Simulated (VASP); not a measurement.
# Neighbours in Hg₄Pt, shell by shell

Hg₄Pt (space group Im3̄m, No. 229), with a = 6.300 Å. Cell and atoms were relaxed with r²SCAN in VASP.

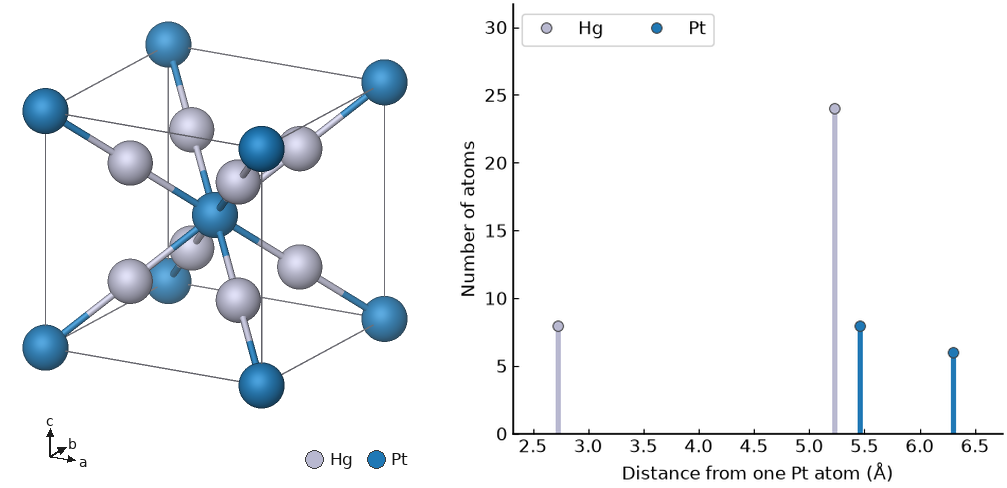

Counting outward from one Pt, the atoms come in shells: 8 Hg at 2.73 Å, 24 Hg at 5.22 Å, 8 Pt at 5.46 Å and 6 Pt at 6.30 Å. A pair distribution function has its peaks at these distances, each broadened by the atoms' motion. The nearest other Pt atoms lie 5.46 Å away, 2.00 times as far as the first shell.

| distance (Å) | element | atoms |
| --- | --- | --- |
| 2.728 | Hg | 8 |
| 5.223 | Hg | 24 |
| 5.456 | Pt | 8 |
| 6.300 | Pt | 6 |

The relaxed cell's volume is 4.9 % larger than the measured one.

The run (VASP, cell relaxation, r2SCAN, Hg4Pt, 5 atoms, k-mesh 6×6×6, cutoff 520 eV) took 3.1 min on 2 MPI ranks of AMD EPYC 9R45 (Zen 5), shared host.
